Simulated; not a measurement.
# Relaxation around Te on the P site in GaP

Te on the P site in GaP, a crystal with space group F4̄3m: neutral, in a supercell of 54 atoms whose total spin moment was set to 1 μB. The atoms were relaxed with r²SCAN.

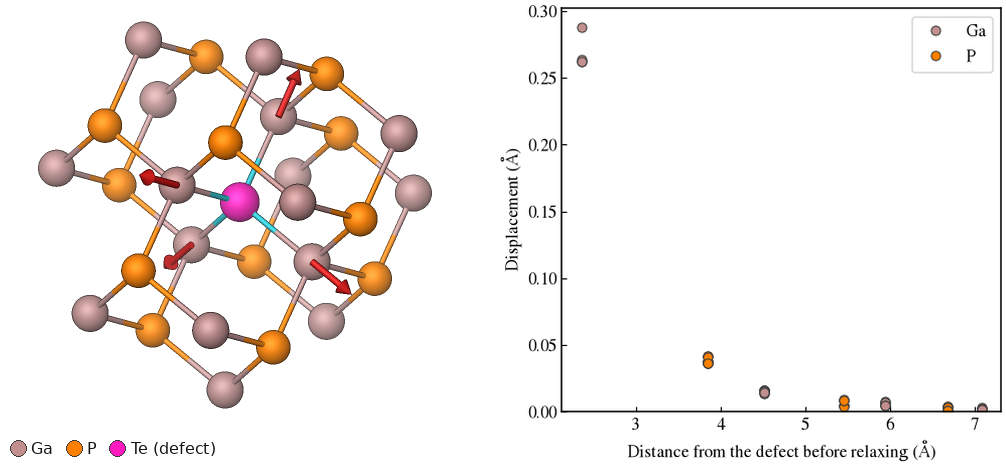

Left: the surroundings of the defect before relaxing, with arrows 5 times as long as the displacements. Right: how far each other atom moves.

The nearest neighbours of the Te atom are four Ga. Their distance from it grows from 2.36 to 2.63 Å on average. The largest displacement of another atom is 0.29 Å; beyond 5.8 Å, half the shortest distance between a defect and its periodic image, no atom moves by more than 0.01 Å.

The run (relaxation of atoms, r2SCAN, spin-polarised, Ga27TeP26, 54 atoms, k-mesh 2×2×2, cutoff 500 eV) took 16 min on 4 threads of Intel Xeon Platinum 8259CL at 2.50GHz (Skylake/Cascade Lake), shared host.
